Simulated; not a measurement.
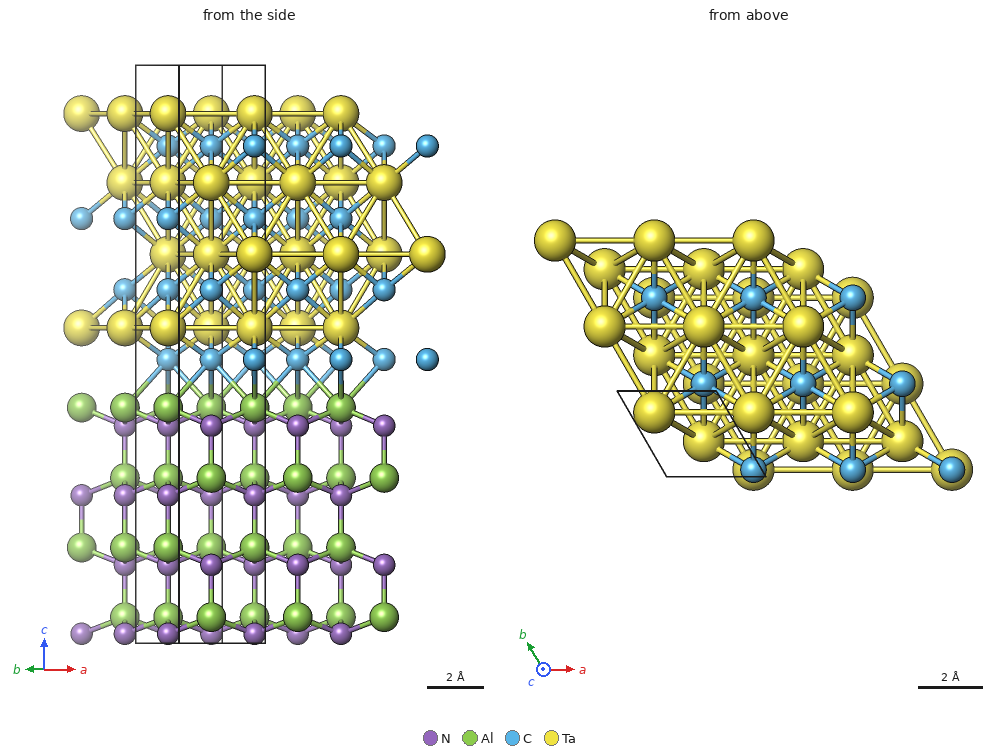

A ball-and-stick picture of a periodic stack of two materials, seen from the side and from above; the box is the simulation cell in a reduced setting, and 3×3 cells are drawn in the plane (a layer on the cell's face shows at both ends).

Which crystals and which planes make up the interface?

Answer. AlN (0 0 1) (P6_3mc, 8 atoms) and TaC (1 1 1) (Fm-3m, 8 atoms).

Give the in-plane cell and the period of the stack.

Answer. The in-plane vectors are 3.11 and 3.11 Å long, those of AlN, to which TaC is strained; the stack repeats after 20.8 Å.

The atoms and the stacking vector were relaxed with DFT PBEsol, scalar-relativistic, plane waves, PAW, the in-plane cell held. The two parents, named as they started, are listed structures, not always the stable forms, and thin layers can change their stacking on relaxation.

Cost: the PBEsol cell relaxation behind this (16 atoms in its input) took 8.5 min (wall time) on 2 threads of Arm Neoverse V2, with a peak memory of 1 GiB. The host was shared with other jobs. The program was a development build.
